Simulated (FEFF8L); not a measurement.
# Fine structure above the Fe K edge of HoFe₂Ge₂

HoFe₂Ge₂, tetragonal, space group I4/mmm (No. 139); a = 3.897 Å and c = 10.853 Å. The EXAFS of the Fe atoms was computed with FEFF from the structure: scattering paths within 5.5 Å, amplitude factor 0.9. Left: the oscillations, weighted by k². Right: the size of their Fourier transform over k from 3 to 14 1/Å. Ticks at the foot mark the neighbours' distances.

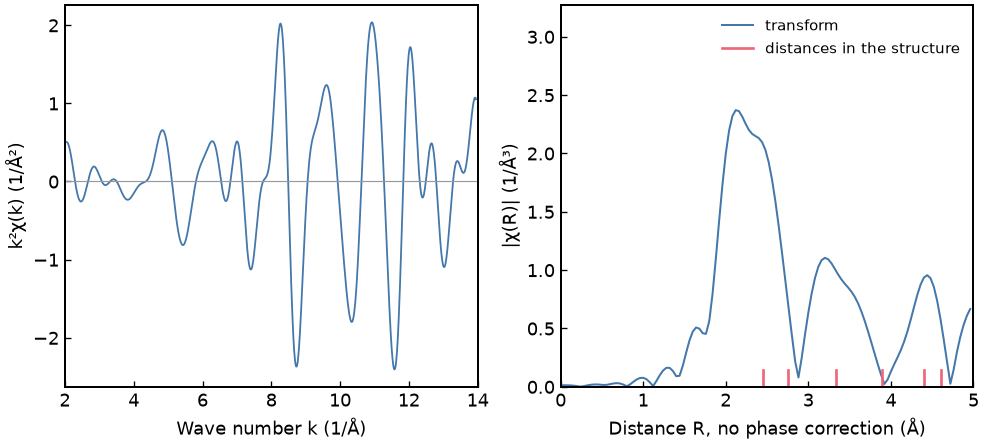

The nearest neighbours are four Ge at 2.45 Å, four Fe at 2.76 Å, four Ho at 3.34 Å and four Fe at 3.90 Å. The transform's peaks needn't stand at these distances: no phase correction is made, shells interfere, scattering over several neighbours adds peaks of its own, and a heavy neighbour alone can give two peaks. Thermal motion is put in for 77 K by a Debye model, whose Debye temperature of 300 K is assumed. As all pairs share one Debye temperature, stiff bonds come out too soft and soft ones too stiff. The cell comes from a calculation, not from diffraction.

The run (FEFF8L, EXAFS paths, HoFe2Ge2, core hole full) took 34 s on 1 thread of Arm Neoverse N1, shared host.
